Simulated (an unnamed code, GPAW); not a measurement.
# Muon sites in BaZrO3

Wanted: stable muon positions in BaZrO3, their energies and their couplings to electrons and nuclei. The muon is a hydrogen atom in the runs.

Main program and level: unnamed code; DFT, PBE, plane-wave PAW, PAW set soft_1, spin-polarised where the cell is neutral, scalar-relativistic.

## 1. Set-up

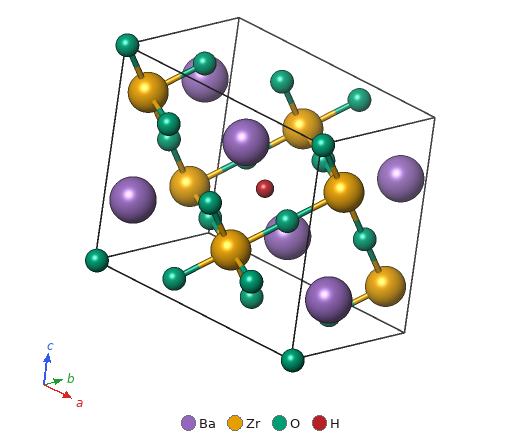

The starting structure, seen slightly off an axis (barium purple, zirconium orange, oxygen teal, hydrogen red). Some periodic images of atoms are drawn too.

The cell holds 21 atoms: 4 Ba, 4 Zr, 12 O and 1 H. Its edges and angles: a = 7.260 Å, b = 7.260 Å, c = 7.260 Å, α = 70.5°, β = 109.5°, γ = 70.5°. It derives from BaZrO3. Nearest the centre at fractional (-0.002, 0.237, 0.754): H21 at 0.00 Å, Ba4 at 2.02 Å, O13 at 2.05 Å, O17 at 2.07 Å, O19 at 2.13 Å, O14 at 2.15 Å, Ba1 at 2.18 Å, Zr5 at 2.91 Å. The cell carries charge +1.

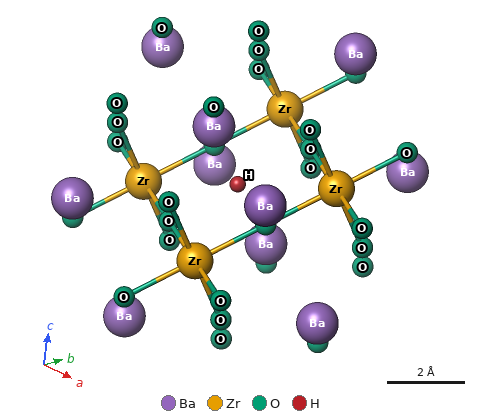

The atoms within 5 Å of the centre.

## 2. Start at (-0.002, 0.237, 0.754), cell charge +1

The muon is put into a void, 2.02 Å from the nearest atom. The cell has one electron fewer, as for a bare positive muon.

The input, input.yaml:

```yaml
crystal:
  lattice:
    - [-4.19134, 4.19134, -4.19134]
    - [-4.19134, -4.19134, -4.19134]
    - [-4.19134, -4.19134, 4.19134]
  atoms:
    - { symbol: Ba, position: [0.0, 0.5, 0.5] }
    - { symbol: Ba, position: [0.5, 0.5, 0.0] }
    - { symbol: Ba, position: [0.5, 0.0, 0.5] }
    - { symbol: Ba, position: [0.0, 0.0, 0.0] }
    - { symbol: Zr, position: [0.0, 0.0, 0.5] }
    - { symbol: Zr, position: [0.5, 0.0, 0.0] }
    - { symbol: Zr, position: [0.5, 0.5, 0.5] }
    - { symbol: Zr, position: [0.0, 0.5, 0.0] }
    - { symbol: O, position: [0.0, 0.25, 0.25] }
    - { symbol: O, position: [0.5, 0.25, 0.75] }
    - { symbol: O, position: [0.5, 0.75, 0.25] }
    - { symbol: O, position: [0.0, 0.75, 0.75] }
    - { symbol: O, position: [0.75, 0.25, 0.5] }
    - { symbol: O, position: [0.25, 0.25, 0.0] }
    - { symbol: O, position: [0.25, 0.75, 0.5] }
    - { symbol: O, position: [0.75, 0.75, 0.0] }
    - { symbol: O, position: [0.25, 0.0, 0.75] }
    - { symbol: O, position: [0.75, 0.0, 0.25] }
    - { symbol: O, position: [0.75, 0.5, 0.75] }
    - { symbol: O, position: [0.25, 0.5, 0.25] }
    - { symbol: H, position: [-0.00239, 0.23691, 0.75355] }
total_charge: 1
kpoints:
  mp_grid: { grid: [2, 2, 2] }
scf:
  lower_state_search: "off"
  occupations: { method: fermi_dirac, width: 0.02 }
hamiltonian:
  xc: pbe
  pseudopotentials: { kind: paw, paw: { folder: soft_1 } }
output:
  forces: true
# [... lines on directions and stored grids left out ...]
relax:
  f_tol: 0.03
  max_steps: 35
```

Started as:

```bash
$ dft run input.yaml --threads 4 --pin off --max-ram 8192MiB --backend cpu --events-out ev --progress --plain --runs-dir out
```

Numbers of over 12 decimals in the logs are rounded to 6 here.

The program printed:

```text
Engine: dft, aarch64-unknown-linux-gnu
Pseudopotentials: kind: paw
Pseudopotential: Ba, paw, valence charge 10, recommended cutoff 420 eV (normal), soft_1/Ba.paw
Pseudopotential: Zr, paw, valence charge 12, recommended cutoff 420 eV (normal), soft_1/Zr.paw
Pseudopotential: O, paw, valence charge 6, recommended cutoff 420 eV (normal), soft_1/O.paw
Pseudopotential: H, paw, valence charge 1, recommended cutoff 420 eV (normal), soft_1/H.paw
Functional definition: PBE
  parameter kappa = 0.804
  parameter beta = 0.066725
  exchange = pbe_x(kappa = kappa, mu = beta*pi^2/3)
  correlation = pbe_c(beta = beta)
Crystal: 21 atoms, lattice volume = 294.523 Å³
Basis set: ecut = 420 eV, 5775 PW (Γ), exchange–correlation on 100×100×100 points (8 copies of the dense FFT grid, shifted against one another)
Bands: 101, of which v1, the nominal top of the filled ones, is band 80 counted from 1 (79 counted from 0)
Symmetry: 1 space group operations
Space group: P1 (ITA 1), of the structure as read, at distance tolerance 6.7e-5 Å
k-points: 8
Non-local potential: Ba, projectors of the file, l = 0: 3, l = 1: 2, l = 2: 2, l = 3: 2
Non-local potential: Zr, projectors of the file, l = 0: 3, l = 1: 2, l = 2: 2, l = 3: 1
Non-local potential: O, projectors of the file, l = 0: 2, l = 1: 2, l = 2: 1
Non-local potential: H, projectors of the file, l = 0: 2, l = 1: 1
PAW form: soft (Blöchl's): semilocal exchange-correlation on the pseudo side does not see the compensation charge
PAW one-centre angular grid: Ba, 194 points (default); XC on 64 Gauss nodes
PAW one-centre angular grid: Zr, 590 points (default); XC on 64 Gauss nodes
PAW one-centre angular grid: O, 110 points (default); XC on 64 Gauss nodes
PAW one-centre angular grid: H, 110 points (default); XC on 64 Gauss nodes
Initial density: superposition of atomic densities (chi_scale 0.1, normalization cell, long waves kept (reshape's long-wave potential 0.00 eV rms))
Initial wavefunctions: pseudopotential atomic-orbital guess
Functional: x = pbe(κ = 0.804, μ = 0.219515), c = pbe(β = 0.066725)
SCF iter   1: F=—  HF=-47403.056837 eV  |F-HF|=—  |Δ(HF+E_count)|=         —  Δρ=5.03e-2  dr2=5.79e0  ethr=3.10e-3  ⟨swp⟩=6.0  Hψ=3400  notcnv=0  defer=30
preconditioner: auto → Resta (q_TF=auto, 2.464 Å⁻¹)  ε∞=4.0  [insulator: Δε(μ)=0.356 eV  Ē_g=15.097 eV  σ=0.020 eV  W_gap=1.00  n_scr=78 (ndim 8)  ℏωp=26.0 eV  f_vac=0.000  D(μ)=0.01/eV (n_scr^D=0)  ε∞_Penn≈4.0]
SCF iter   2: F=—  HF=-47402.470389 eV  |F-HF|=—  |Δ(HF+E_count)|=   5.86e-1  Δρ=2.43e-2  dr2=1.61e0  ethr=3.10e-3  ⟨swp⟩=2.8  Hψ=1385  notcnv=0  defer=105
SCF iter   3: F=—  HF=-47402.453011 eV  |F-HF|=—  |Δ(HF+E_count)|=   1.74e-2  Δρ=6.79e-3  dr2=9.29e-2  ethr=1.01e-3  ⟨swp⟩=2.8  Hψ=1297  notcnv=0  defer=105
[...]
relax step  12: F+E_penalty+E_count = -47406.25341249 eV  Δ(F+E_penalty+E_count) = -5.406e-4 eV  max|allowed force component| = 5.726e-3 eV/Å  Δτ_max = 0.0062 Å  (5 SCF iters, accepted)
NSCF: frozen V_eff on 8 k-points
[...]
SCF converged after 5 iterations
Free energy (F): -47406.253412 eV
Harris-Foulkes:  -47406.253412 eV  (|F-HF|=6.50e-9)
Internal energy: -47406.253412 eV  (E = F + TS)
E sigma→0 (E₀):  -47406.253412 eV
Fermi energy:    11.542660 eV
[...]
--- Forces (eV/Å), atoms counted from 1 ---
  atom   1  Ba    -0.00201391     0.00025206    -0.00572640
  atom   2  Ba    -0.00074743     0.00030689     0.00403231
  atom   3  Ba    -0.00074589     0.00027778    -0.00389614
  atom   4  Ba    -0.00213865     0.00020204     0.00557836
  atom   5  Zr     0.00322507    -0.00151156    -0.00014158
  atom   6  Zr     0.00145718    -0.00272243    -0.00032580
  atom   7  Zr     0.00346645     0.00213853    -0.00007333
  atom   8  Zr     0.00029890     0.00203767    -0.00025103
[...]
atom  18  O      0.00197227     0.00265712     0.00018682
  atom  19  O      0.00198927    -0.00278248     0.00015792
  atom  20  O      0.00194101    -0.00285423     0.00017485
  atom  21  H     -0.00141644    -0.00048919     0.00011839
  max |Σ_I F_I| component: 7.80e-6 eV/Å
--- Band table (eV; the first three rows and the last of 8) ---
  k-point 0: bands = [... 76 lower, 9.6679, 9.6975, 9.7553, 9.8962, 13.1406, 13.1562, 13.2936, 14.4571, ... 17 higher]
  k-point 1: bands = [... 76 lower, 9.4456, 9.4588, 9.5312, 9.5573, 14.1726, 14.2929, 14.4585, 14.4716, ... 17 higher]
  k-point 2: bands = [... 76 lower, 9.4169, 9.4819, 9.5186, 9.5996, 14.0914, 14.4196, 14.4290, 14.5340, ... 17 higher]
  k-point 7: bands = [... 76 lower, 9.5592, 9.6699, 9.7792, 9.9510, 13.4750, 13.5330, 13.6265, 15.2044, ... 17 higher]
--- Relaxed structure (12 steps of the walk, 12 accepted, 0 SCFs on fresh bases) ---
  F+E_penalty+E_count = -47406.25341249 eV   max|allowed force component| = 5.726e-3 eV/Å
  atoms:
    - { symbol: Ba, position: [0.00705985, 0.511988, 0.494738] }
    - { symbol: Ba, position: [0.508261, 0.494055, 0.013887] }
    - { symbol: Ba, position: [0.508265, 0.00471164, 0.503233] }
    - { symbol: Ba, position: [0.00704669, -0.013240, 0.019951] }
    - { symbol: Zr, position: [0.017481, -0.012229, 0.506167] }
    - { symbol: Zr, position: [0.498247, 0.00272265, 0.0018912] }
    - { symbol: Zr, position: [0.494338, 0.510944, 0.506198] }
    - { symbol: Zr, position: [0.00494586, 0.496030, 0.00189602] }
    - { symbol: O, position: [0.00421378, 0.248816, 0.256265] }
    - { symbol: O, position: [0.505369, 0.249969, 0.753934] }
    - { symbol: O, position: [0.505371, 0.747641, 0.256233] }
    - { symbol: O, position: [0.00424382, 0.751127, 0.753951] }
    - { symbol: O, position: [0.747134, 0.249366, 0.497414] }
    - { symbol: O, position: [0.278392, 0.249387, 0.028685] }
    - { symbol: O, position: [0.279902, 0.749380, 0.530166] }
    - { symbol: O, position: [0.741159, 0.749408, -0.00856178] }
    - { symbol: O, position: [0.217163, 0.034533, 0.752584] }
    - { symbol: O, position: [0.766323, -0.00826818, 0.258963] }
    - { symbol: O, position: [0.787391, 0.464332, 0.752610] }
    - { symbol: O, position: [0.251051, 0.507016, 0.258976] }
    - { symbol: H, position: [-0.135746, 0.249220, 0.614367] }
```

Wall time 36 s (4 threads of Arm Neoverse V2, shared host); peak memory 1 GiB; 2.2 min of CPU time.

Relaxation path:

| step | energy less that of the first step (eV) | largest force component (eV/Å) |
| --- | --- | --- |
| 1 | 0.0000 | 2.8082 |
| 2 | -0.6390 | 0.7886 |
| 3 | -1.0410 | 1.6794 |
| 4 | -1.7424 | 2.7893 |
| 5 | -2.8201 | 3.3950 |
| 6 | -3.3325 | 2.2289 |
| 7 | -3.6525 | 0.7661 |
| 8 | -3.7056 | 0.7992 |
| 9 | -3.7474 | 0.3516 |
| 10 | -3.7630 | 0.0953 |
| 11 | -3.7663 | 0.0386 |
| 12 | -3.7669 | 0.0057 |

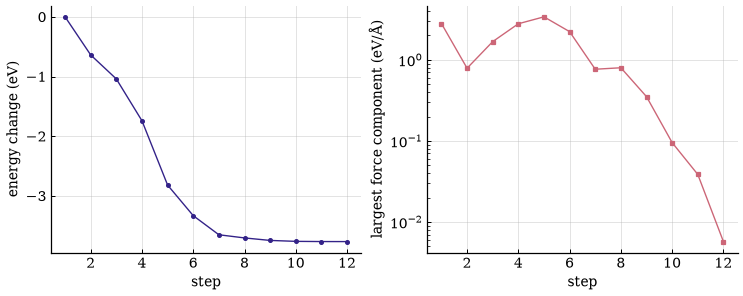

Energy and largest force along the relaxation.

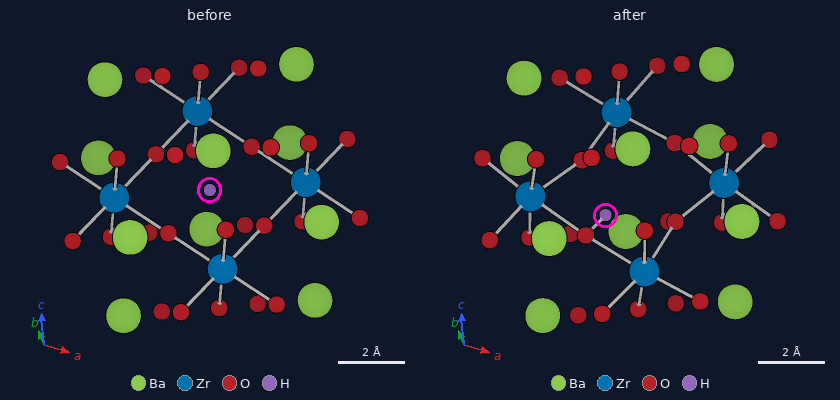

Before and after: the atoms that start within 5 Å of the centre. H21, which moves most, is ringed if it is among them.

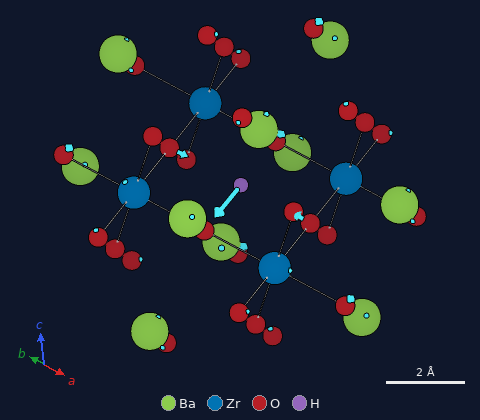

Displacements in the relaxation near the centre, exaggerated; the longest in the cell stands for 1.09 Å.

The atoms that moved most (Å):

| atom | dx | dy | dz | length |
| --- | --- | --- | --- | --- |
| H21 | 1.091 | -0.027 | -0.076 | 1.094 |
| O19 | -0.018 | 0.295 | 0.004 | 0.296 |
| O17 | -0.018 | -0.293 | 0.004 | 0.294 |
| O15 | -0.249 | 0.001 | 0.004 | 0.249 |
| O14 | -0.237 | 0.001 | 0.004 | 0.237 |
| Ba4 | -0.058 | 0.001 | 0.110 | 0.124 |
| Ba1 | -0.058 | 0.001 | -0.102 | 0.117 |
| Zr5 | -0.048 | 0.099 | 0.004 | 0.110 |

The relaxed structure:

```xyz
21
Lattice="-4.1913 4.1913 -4.1913 -4.1913 -4.1913 -4.1913 -4.1913 -4.1913 4.1913" Properties=species:S:1:pos:R:3 pbc="T T T"
Ba   -4.2491   -4.1899   -0.1019
Ba   -4.2593    0.0013   -4.1428
Ba   -4.2593    0.0013   -0.0408
Ba   -0.0577    0.0014    0.1096
Zr   -2.1435   -1.9970    2.0995
Zr   -2.1077    2.0690   -2.0918
Zr   -6.3351   -2.1913   -2.0918
Zr   -2.1077   -2.0662   -2.0918
O    -2.1346   -2.0993    0.0136
O    -6.3259   -2.0895   -0.0059
O    -6.3258   -2.0894   -4.1778
O    -6.3261   -6.2905   -0.0060
O    -6.2615    0.0015   -2.0918
O    -2.3323    0.0013   -2.0919
O    -6.5362   -4.1898   -2.0920
O    -6.2116    0.0013   -6.2834
O    -4.2093   -2.3889    2.0994
O    -4.2627    2.1612   -2.0919
O    -8.4008   -1.8004   -2.0920
O    -4.2628   -2.1583   -2.0919
H    -3.0506   -4.1885    2.0994
```

Nearest to the muon at the end: O 0.98 Å, O 2.14 Å, O 2.14 Å, Zr 2.37 Å, Zr 2.37 Å, Ba 2.51 Å. The second moment of the nuclear dipoles gives a zero-field width Δ of 0.031 μs⁻¹, carried by rare isotopes, so the decay isn't the Gaussian Kubo-Toyabe form.

[end of part 1 of 3]

[Logs are printed without paths, hosts, clocks, repeated set-up lines and the standing remarks that a program may print on its own settings, such as how far it seeks lower states.]

[Hosts, paths, dates, database ids (printed as entryN), source tags and the programs' standing remarks are cut or masked in the printed files.]
